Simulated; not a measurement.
Consider TiSi2.

Input

```
crystal:
  lattice:
    - [0.0, 4.11751631, 4.26289784]
    - [2.38951195, 0.0, 4.26289784]
    - [2.38951195, 4.11751631, 0.0]
  atoms:
    - { symbol: Ti, position: [0.5, 0.5, 0.5] }
    - { symbol: Ti, position: [0.75, 0.75, 0.75] }
    - { symbol: Si, position: [0.83743439, 0.16256561, 0.83743439] }
    - { symbol: Si, position: [0.16256561, 0.83743439, 0.16256561] }
    - { symbol: Si, position: [0.08743439, 0.41256561, 0.08743439] }
    - { symbol: Si, position: [0.41256561, 0.08743439, 0.41256561] }
basis:
  ecutwfc: 420
kpoints:
  mp_grid: { grid: [10, 10, 10] }
hamiltonian:
  xc: lda
scf:
  occupations: { method: gaussian, width: 0.1 }
output:
  forces: true
  stress: true
  eigenvalues: true
  write_density: true
  write_potential: true
  elf: true
  volumetric_format: npy
relax:
  adjacent_minimum: "off"
  f_tol: 0.005
  max_steps: 80
  cell: { stress_tol: 0.05 }
```

Command:

```sh
dft run input.yaml --threads 8 --pin off --max-ram 28672MiB --backend cpu --events-out ev --progress --plain --runs-dir out
```

Below, planes, directions and counts refer to the conventional cell (a = 4.73 Å, b = 8.13 Å, c = 8.43 Å, α = 90.00°, β = 90.00°, γ = 90.00°).

The fields are those of the run's last geometry, not of the input's.

Space group Fddd; a structure from a database of computed crystals, not necessarily the ambient phase; computed without spin polarisation.

All numbers below come from DFT LDA, scalar-relativistic, plane waves, PAW.

### What will maps of the valence pseudo-density and electron localisation function show?

Ti–Si (2.73 Å): ρ at the midpoint is about 0.26 e/Å³; the ELF peaks at about 0.75 in the valence shell of Si, 1.0 Å from its nucleus, and is about 0.40 at the midpoint.

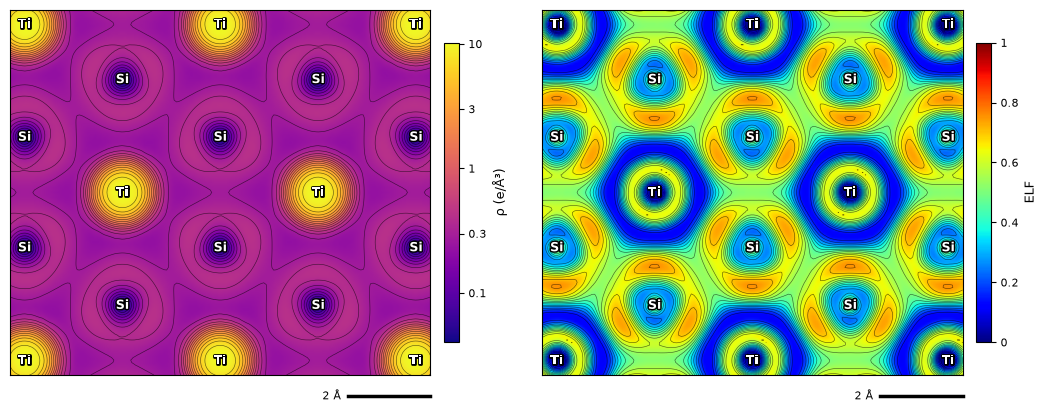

Computed valence pseudo-density and electron localisation function on the (001) plane of the conventional cell, in this order. 

The density is the valence pseudo-density of a PAW calculation; it isn't the true density close to the nuclei.

Timing: the LDA cell relaxation behind this (6 atoms in its input) needed 12 s of wall time on 8 threads of Intel Xeon 6975P-C (Granite Rapids), with a peak memory of 0.77 GiB. The host was shared with other jobs. The program was a development build.
